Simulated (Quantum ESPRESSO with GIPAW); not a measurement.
# Reading a static ⁸⁹Y powder pattern: K₃YF₆

K₃YF₆ in the monoclinic space group P2₁/c. The magnetic shielding tensors come from a GIPAW calculation (PBEsol, Quantum ESPRESSO), after the atoms had been relaxed in the given cell. The plot shows what the Y site would give in a powder that doesn't spin, from the shielding tensor alone; couplings to other nuclei are left out, and 1.3 ppm of broadening is added. No reference line is used, so all values count from the isotropic shift.

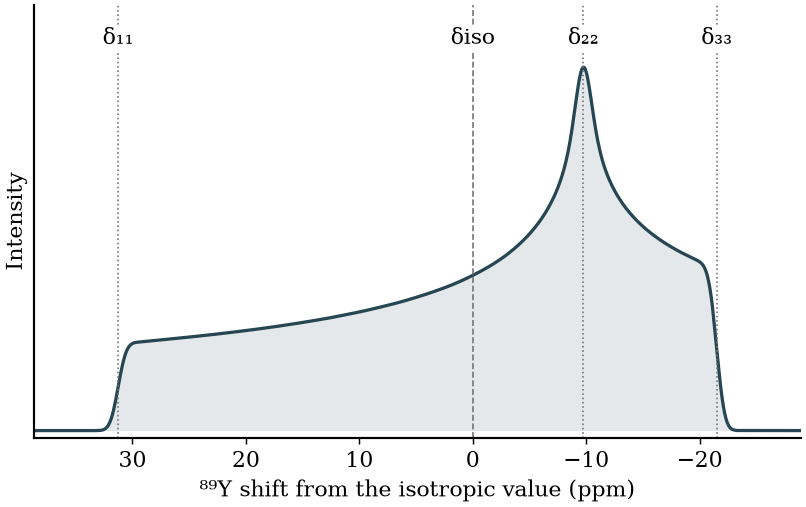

## Questions

1. At which shifts do the tensor's principal values lie?
2. Where would the line stand under fast magic-angle spinning?
3. How large is the span?

## Answers

1. 31.3, −9.8 and −21.5 ppm: the two ends and the peak between them.
2. At zero, their mean.
3. 52.8 ppm.

Each Y atom has six F at 2.16 to 2.18 Å.

Wall times in the study that this comes from, which may hold more runs than are used here (PBEsol, K3YF6, 20 atoms, k-mesh 3×2×2, cutoff 55 Ry), all on 4 MPI ranks of Arm Neoverse V1, shared host:

| program | run | wall time |
| --- | --- | --- |
| Quantum ESPRESSO's pw.x | SCF | 2.7 min |
| Quantum ESPRESSO's gipaw.x | NMR shieldings | 34 min |

Each time is that of one step. Some steps read the files of earlier runs, which need not all be listed here.

[This study's Quantum ESPRESSO runs used a patched development version (8.0dev).]
